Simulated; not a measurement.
# Zr on the Ga site in Ga₂O₃: how the atoms around it move

Zr on the Ga site in Ga₂O₃, a crystal with space group C2/m: charge state −1, in a supercell of 120 atoms whose total spin moment was set to 2 μB. The atoms were relaxed with r²SCAN.

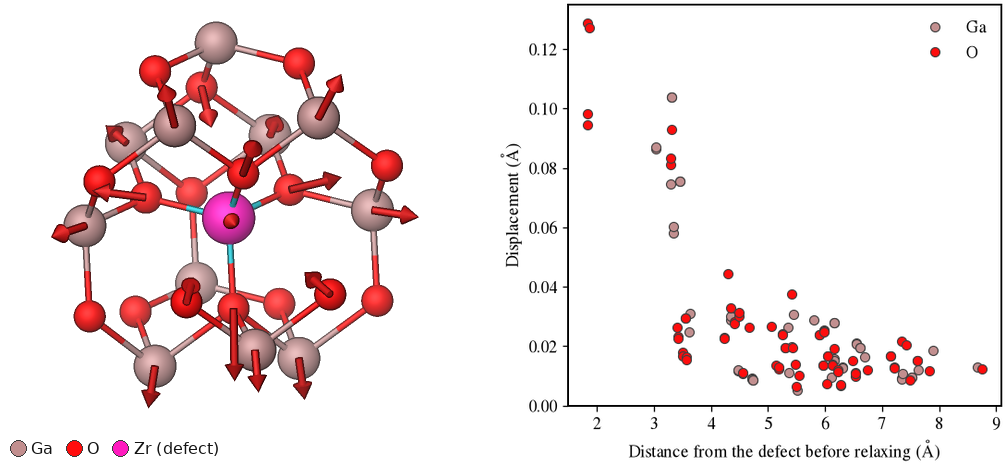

Left: the surroundings of the defect before relaxing, with arrows 12 times as long as the displacements. Right: how far each other atom moves.

The nearest neighbours of the Zr atom are four O. Their distance from it grows from 1.84 to 1.95 Å on average. The largest displacement of another atom is 0.13 Å; beyond 4.6 Å, half the shortest distance between a defect and its periodic image, no atom moves by more than 0.04 Å.

Run time: 19 s on 1 × NVIDIA GB200 (shared by up to 2 runs) with 32 threads of Arm Neoverse V2, shared host (relaxation of atoms, r2SCAN, spin-polarised, ZrGa47O72, 120 atoms, charge -1, k-mesh 1×1×1, cutoff 500 eV).
